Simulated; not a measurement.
GaN: single-point calculation

The run: single-point calculation of GaN (P1, 8 atoms in the cell). Method and program: DFT LDA, scalar-relativistic, plane waves, PAW, no spin polarisation.

The structure derives from an entry of the Crystallography Open Database. It belongs to a series of runs on one base structure; here: a zone-boundary wave of random shape, sigma 0.4 A. Figures and captions count atoms from 1; the log counts them from 0 in places.

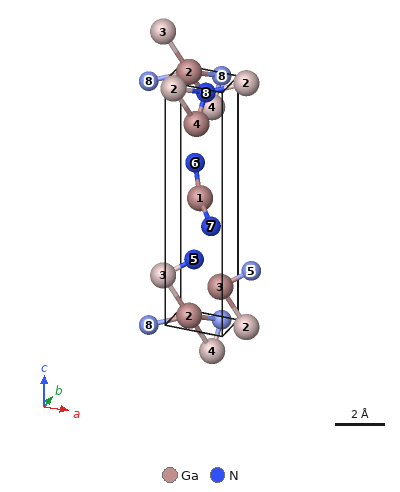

Figure 1. The input geometry (ball-and-stick view of the cell of the calculation, set on other vectors, seen slightly off an axis; neighbours outside the cell are drawn fainter; atoms are numbered from 1 in the order of the input).

Input
```yaml
crystal:
  lattice:
    - [3.1518084855, 0.0, 0.0]
    - [-1.5759042428, 2.7295462163, 0.0]
    - [0.0, 0.0, 10.2768292722]
  atoms:
    - { symbol: Ga, position: [0.0721871852, 0.5358781203, 0.5055290047] }
    - { symbol: Ga, position: [0.5944794814, 0.797455213, 0.9937676063] }
    - { symbol: Ga, position: [0.5724896172, 0.1494407866, 0.1681327846] }
    - { symbol: Ga, position: [0.7608437161, 0.5172258801, 0.8311638264] }
    - { symbol: "N", position: [0.5412051291, 0.7185852142, 0.226114047] }
    - { symbol: "N", position: [0.1254615376, 0.6147481192, 0.649589342] }
    - { symbol: "N", position: [0.5514500279, 0.2738089301, 0.420013796] }
    - { symbol: "N", position: [0.7818833054, 0.3928577366, 0.955689593] }
basis:
  ecutwfc: 420
kpoints:
  mp_grid: { grid: [12, 12, 2] }
hamiltonian:
  xc: lda
scf:
  occupations: { method: gaussian, width: 0.05 }
output:
  forces: true
  stress: true
  eigenvalues: true
```

Machine: 1 thread of Intel Xeon (Granite Rapids), 176 GiB of memory available, shared host.

Launch command:
```bash
dft run input.yaml --threads 1 --pin off --max-ram 2560MiB --backend cpu --events-out ev --progress --plain --runs-dir out
```

What the program printed
```
Engine: dft, x86_64-unknown-linux-gnu
Pseudopotentials: kind: paw
Pseudopotential: Ga, paw, valence charge 13, recommended cutoff 420 eV (normal), Ga.paw
Pseudopotential: N, paw, valence charge 5, recommended cutoff 420 eV (normal), N.paw
Functional definition: SPW92
  exchange = slater_x
  correlation = pw_c
Crystal: 8 atoms, lattice volume = 88.412 Å³
Basis set: ecut = 420 eV, 1703 PW (Γ)
Bands: 44, of which v1, the nominal top of the filled ones, is band 36 counted from 1 (35 counted from 0)
Symmetry: 1 space group operations
Space group: P1 (ITA 1), of the structure as read, at distance tolerance 4.5e-5 Å
k-points: 148 of 288 (time reversal used)
Non-local potential: Ga, projectors of the file, l = 0: 2, l = 1: 2, l = 2: 3, l = 3: 1
Non-local potential: N, projectors of the file, l = 0: 2, l = 1: 2, l = 2: 1
PAW form: soft (Blöchl's): semilocal exchange-correlation on the pseudo side does not see the compensation charge
PAW frozen core: Ga, regenerated for the run's functional, and the local potential with it (the file was generated under x = pbe(κ = 0.804, μ = 0.2195149727645171), c = pbe(β = 0.06672455060314922))
PAW frozen core: N, regenerated for the run's functional, and the local potential with it (the file was generated under x = pbe(κ = 0.804, μ = 0.2195149727645171), c = pbe(β = 0.06672455060314922))
PAW one-centre angular grid: Ga, 590 points (default); XC on 64 Gauss nodes
PAW one-centre angular grid: N, 110 points (default); XC on 64 Gauss nodes
Initial density: superposition of atomic densities (neutral atoms: chi_scale 0, normalization atom), corrected by the library's trained network
Initial wavefunctions: pseudopotential atomic-orbital guess
Functional: x = slater, c = lda
SCF iter   1: F=—  HF=-16301.415512 eV  |F-HF|=—  |Δ(HF+E_count)|=         —  Δρ=2.38e-2  dr2=1.20e0  ethr=1.77e-3  ⟨swp⟩=6.3  Hψ=28836  notcnv=0  defer=25
preconditioner: auto → Kerker (q_TF=auto, 2.637 Å⁻¹)  [metal: Δε(μ)=0.012 eV  Ē_g=15.991 eV  σ=0.050 eV  W_gap=0.14  n_scr=38 (ndim 8)  ℏωp=33.5 eV  f_vac=0.003  D(μ)=4.21/eV (n_scr^D=38)]
SCF iter   2: F=—  HF=-16301.351137 eV  |F-HF|=—  |Δ(HF+E_count)|=   6.44e-2  Δρ=1.05e-2  dr2=3.20e-1  ethr=1.66e-3  ⟨swp⟩=1.0  Hψ=7700  notcnv=0  defer=44
SCF iter   3: F=—  HF=-16301.330964 eV  |F-HF|=—  |Δ(HF+E_count)|=   2.02e-2  Δρ=3.25e-3  dr2=3.27e-2  ethr=4.44e-4  ⟨swp⟩=2.0  Hψ=6983  notcnv=0  defer=294
SCF iter   4: F=—  HF=-16301.326553 eV  |F-HF|=—  |Δ(HF+E_count)|=   4.41e-3  Δρ=1.78e-3  dr2=1.51e-2  ethr=4.54e-5  ⟨swp⟩=2.0  Hψ=9702  notcnv=0  defer=332
SCF iter   5: F=—  HF=-16301.324800 eV  |F-HF|=—  |Δ(HF+E_count)|=   1.75e-3  Δρ=7.34e-4  dr2=3.80e-3  ethr=2.10e-5  ⟨swp⟩=1.0  Hψ=6181  notcnv=0  defer=332
SCF iter   6: F=—  HF=-16301.324395 eV  |F-HF|=—  |Δ(HF+E_count)|=   4.05e-4  Δρ=4.57e-4  dr2=7.19e-4  ethr=5.27e-6  ⟨swp⟩=2.0  Hψ=10560  notcnv=0  defer=332
SCF iter   7: F=—  HF=-16301.324281 eV  |F-HF|=—  |Δ(HF+E_count)|=   1.15e-4  Δρ=2.69e-4  dr2=1.05e-4  ethr=9.99e-7  ⟨swp⟩=2.1  Hψ=9645  notcnv=0  defer=332
SCF iter   8: F=—  HF=-16301.324247 eV  |F-HF|=—  |Δ(HF+E_count)|=   3.36e-5  Δρ=8.24e-5  dr2=9.56e-6  ethr=1.46e-7  ⟨swp⟩=2.1  Hψ=10940  notcnv=0  defer=332
SCF iter   9: F=—  HF=-16301.324246 eV  |F-HF|=—  |Δ(HF+E_count)|=   1.20e-6  Δρ=2.87e-5  dr2=2.12e-6  ethr=1.33e-8  ⟨swp⟩=2.1  Hψ=11236  notcnv=0  defer=332
SCF iter  10: F=—  HF=-16301.324246 eV  |F-HF|=—  |Δ(HF+E_count)|=   5.52e-8  Δρ=2.06e-5  dr2=4.36e-7  ethr=2.94e-9  ⟨swp⟩=2.0  Hψ=10548  notcnv=0  defer=332
SCF iter  11: F=-16301.324246 eV  HF=-16301.324246 eV  |F-HF|=6.66e-8  |Δ(HF+E_count)|=   2.37e-7  Δρ=7.59e-6  dr2=8.14e-8  ethr=1.39e-10  ⟨swp⟩=10.3  Hψ=32841  notcnv=0
SCF 1 converged in 11 iterations: F = -16301.324246 eV  dr2 = 8.14e-8
  greatest PAW one-centre occupation: 0.996 electrons in one spin orbital (limit 2), on the Ga atom at site 2 (counted from 0), in its partial waves of l = 2
```

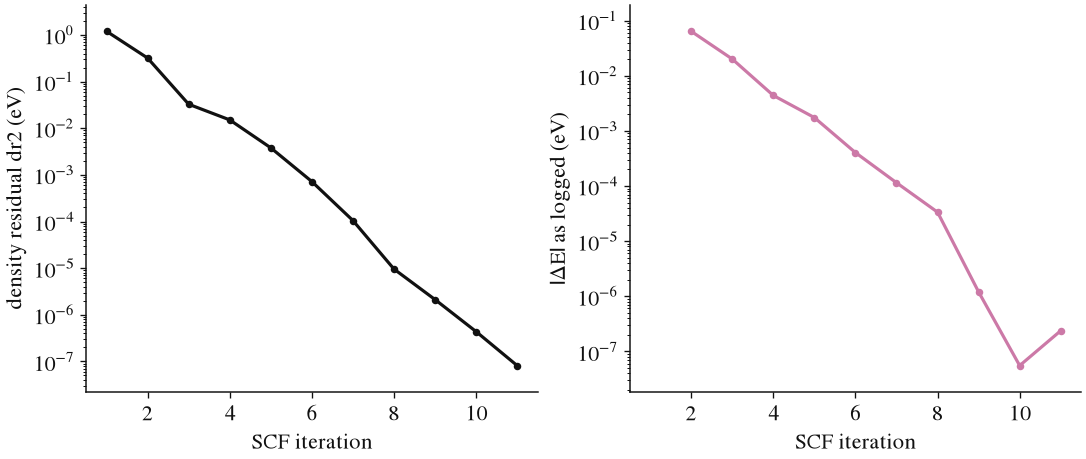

Figure 2. Convergence of the self-consistent field: density residual dr2 and size of the energy change against the SCF iteration. The residual falls at every step.

```
SCF converged after 11 iterations
Free energy (F): -16301.324246 eV
Harris-Foulkes:  -16301.324246 eV  (|F-HF|=6.66e-8)
Internal energy: -16301.317805 eV  (E = F + TS)
E sigma→0 (E₀):  -16301.321025 eV
Entropy (-TS):   -0.006441 eV (-0.805 meV/atom)
Fermi energy:    10.951406 eV
--- Per-component energies (eV) ---
  E_band       = -107.254017
  E_kinetic    = 1015.453036
  E_local      = -9453.168075  (includes V_loc(G=0)·N_el)
  E_nonlocal   = 1913.318045
  E_hartree    = 4344.209586
  E_xc         = -525.382630
  E_vxc        = -553.156286  (∫ρ·V_xc dr)
  E_paw        = -8115.941702  (= ΣΔE_a)
  E_vpaw       = -1718.112129  (= ΣTr[D̂ρ^β])
  E_aug_tail   = -0.000075  (compensation charges beyond the density's cutoff)
  E_ewald      = -5487.040086
  E_core_change = 7.234096  (= ΣΔE_core)
  E_smearing   = -0.006441  (= −TS)
  E_closure    = -0.000000  (closes the sum)
  Σ components = -16301.324246   (vs F -16301.324246, Δ=0.00e0)
--- Forces (eV/Å), atoms counted from 1 ---
  atom   1  Ga     4.05633230     0.57767145   -12.75729307
  atom   2  Ga    -3.95360084    -1.35536199     3.86011193
  atom   3  Ga    -9.91218274    18.74737794    -0.37564380
  atom   4  Ga    -4.11133986     7.69555559   -43.51768407
  atom   5  N      9.01805643   -18.26195050     5.70926349
  atom   6  N     -0.12222791     1.68232900    17.96204393
  atom   7  N     -4.85302747    -2.30511770    -1.46860032
  atom   8  N      9.87794877    -6.78047936    30.58781879
  max |Σ_I F_I| component: 4.13e-5 eV/Å
--- Stress (GPa, compression-positive) ---
       36.262457     -31.626311      24.954783
      -31.626311      76.549237     -23.079355
       24.954780     -23.079351     146.654125
  P = ⅓ Tr σ = 86.4886 GPa (864.886 kbar)
--- Band table (eV; the first three rows and the last of 148) ---
  k-point 0: bands = ["-12.2784", "-8.7009", "-7.8428", "-7.4053", "-7.0346", "-6.6756", "-6.6129", "-6.2768", "-6.0073", "-5.9385", "-5.8177", "-5.7883", "-5.6981", "-5.5492", "-5.4369", "-5.1389", "-5.1183", "-4.7231", "-3.7071", "-3.1630", "-3.0794", "-3.0385", "-2.6427", "-1.0536", "0.3198", "4.0075", "4.9434", "5.7363", "6.2402", "7.3556", "9.1244", "9.5127", "9.7464", "10.3678", "10.9240", "11.2636", "11.3601", "12.5218", "13.1030", "15.2231", "15.8023", "16.1586", "17.6494", "18.8193"]
  k-point 1: bands = ["-12.2784", "-8.7012", "-7.8427", "-7.4056", "-7.0351", "-6.6753", "-6.6134", "-6.2797", "-6.0177", "-5.9395", "-5.8159", "-5.7811", "-5.6821", "-5.5581", "-5.4375", "-5.1405", "-5.1182", "-4.7200", "-3.6955", "-3.1630", "-3.0787", "-3.0363", "-2.5828", "-1.3488", "0.7008", "3.9761", "4.3018", "5.8142", "7.0463", "7.4467", "8.5504", "9.1695", "9.8274", "10.7942", "10.9619", "11.2916", "11.3711", "12.2946", "13.2624", "15.1866", "15.9070", "15.9332", "17.6589", "19.0760"]
  k-point 2: bands = ["-12.2302", "-8.6417", "-7.8497", "-7.3781", "-7.0480", "-6.6675", "-6.6124", "-6.2851", "-6.0275", "-5.8957", "-5.8083", "-5.7781", "-5.6931", "-5.5448", "-5.4383", "-5.1404", "-5.1120", "-4.7001", "-3.6748", "-3.1675", "-3.0910", "-3.0295", "-2.5834", "-1.0103", "0.4214", "3.5767", "5.0023", "5.6465", "6.2292", "7.0435", "9.0430", "9.5024", "9.7380", "10.2791", "10.8303", "11.0426", "11.2950", "12.7858", "13.0641", "15.1299", "15.6801", "16.2525", "17.4358", "18.4964"]
  k-point 147: bands = ["-11.5522", "-7.7469", "-7.6003", "-7.1363", "-7.1141", "-6.6892", "-6.5641", "-6.3584", "-6.1752", "-5.8577", "-5.6593", "-5.5880", "-5.5521", "-5.4861", "-5.3101", "-5.1498", "-4.5051", "-4.4123", "-3.3982", "-3.2498", "-3.1349", "-2.9153", "-1.2037", "-0.7760", "-0.3862", "1.8085", "3.6457", "4.3647", "5.1368", "6.1199", "7.1012", "8.0096", "8.6666", "9.3128", "9.5506", "10.3951", "10.8169", "11.2851", "12.8506", "13.7377", "14.1324", "16.0155", "16.7246", "17.0062"]
```

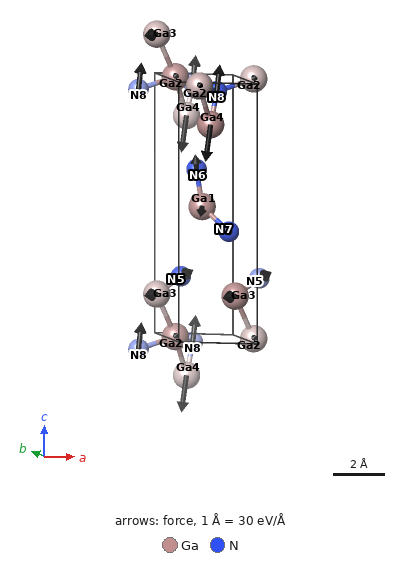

Figure 3. Forces on the atoms as black arrows (ball-and-stick view of the cell of the calculation, set on other vectors, seen slightly off an axis; neighbours outside the cell are drawn fainter; atoms are numbered from 1 in the order of the input). The largest act on Ga4 (44.38 eV/Å); N8 (32.85 eV/Å); Ga3 (21.21 eV/Å); N5 (21.15 eV/Å), among others. The geometry is not a stationary point of this energy.

Summary

```json
{"quantity": "outcome", "value": "converged"}
{"quantity": "space group (tolerance 0.01 Å)", "value": "P1 (1)"}
{"quantity": "electrons treated", "value": "72"}
{"quantity": "free energy", "value": "−16301.3242 eV"}
{"quantity": "Fermi energy", "value": "10.951 eV"}
{"quantity": "gap on the k-point mesh", "value": "none (metallic)"}
{"quantity": "pressure", "value": "86.49 GPa"}
{"quantity": "largest force (length of the vector)", "value": "44.384 eV/Å"}
{"quantity": "wall time", "value": "40 s"}
{"quantity": "peak memory", "value": "0.64 GiB"}
```
